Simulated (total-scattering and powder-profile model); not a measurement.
# G(r) of LiVO₂ with X-rays and with neutrons

LiVO₂ in the tetragonal space group P4/mmm; a = 3.030 Å and c = 3.918 Å (computed by DFT). Both functions were computed from this structure, cut at Q = 24 Å⁻¹.

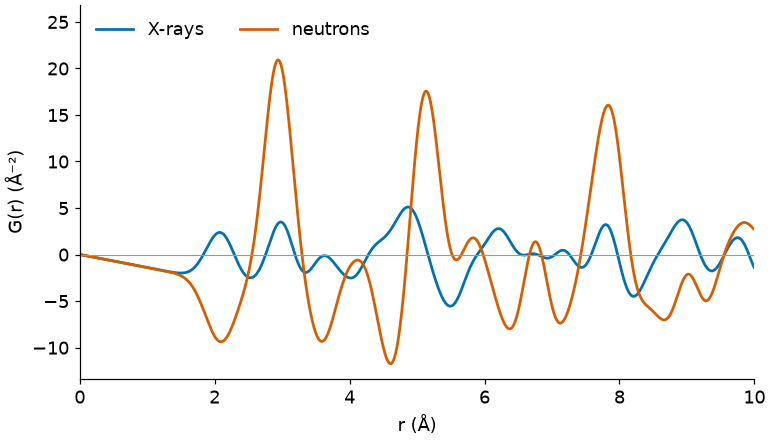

Every pair of atoms contributes at the same distance to both curves, but not with the same weight, since it counts by the product of what both atoms scatter. O–O pairs, nearest at 2.90 Å, have a weight of 0.58 with X-rays and 6.20 with neutrons (1 would be a pair of average scatterers). X-rays weigh atoms by their electrons (V 23, O 8 and Li 3), neutrons by nuclear scattering lengths (V −0.4 fm, O 5.8 fm and Li −1.9 fm). The run says nothing on whether this crystal structure is the stable one.
